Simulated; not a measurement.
# Zone-centre vibrations of RbH

RbH, cubic, space group Fm3̄m (No. 225), a = 5.787 Å. Zone-centre modes computed with LDA by linear response (a plane-wave cutoff of 1007 eV and 8 × 8 × 8 k-points). Each line is drawn with a width of 12 cm⁻¹, chosen for the plot; the lines are those of transverse modes, and the longitudinal ones of polar modes lie higher.

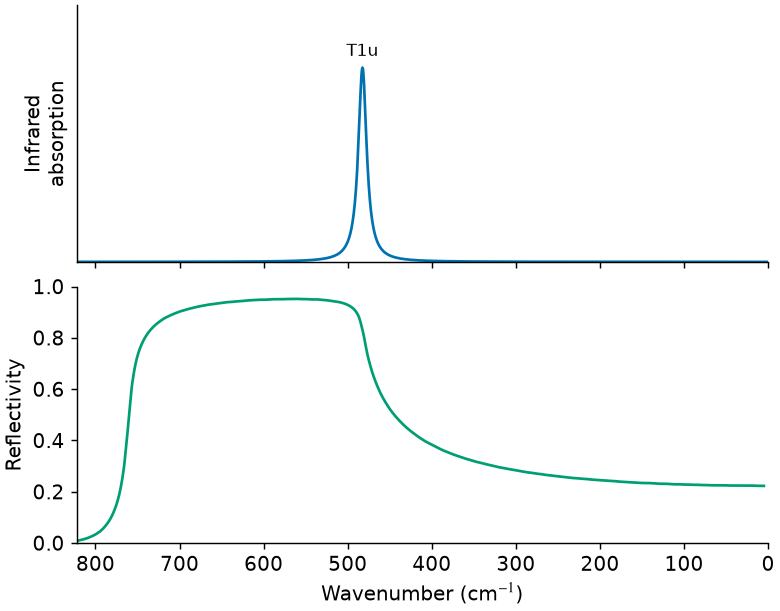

With two atoms in the primitive cell there are 3 optical modes. The two transverse ones lie at 482.4 cm⁻¹; the longitudinal one is lifted by its electric field. The crystal has a centre of inversion, so no mode shows in both spectra. The vibrations raise the dielectric constant from 3.14 (electrons alone) to 7.80. By the Lyddane–Sachs–Teller relation the longitudinal partner of the single infrared mode then lies at 761 cm⁻¹. More than 80 % of the light is reflected from about 480 to 740 cm⁻¹: the reststrahlen band. The reflectivity treats each mode as an oscillator whose damping is assumed to be 2 % of its frequency.

Cost of the run (DFPT phonons and Raman tensors, LDA, RbH, 2 atoms, k-mesh 8×8×8, cutoff 1006.8 eV): 93 s of wall time on 2 threads of Intel Xeon Platinum 8488C (Sapphire Rapids), shared host.
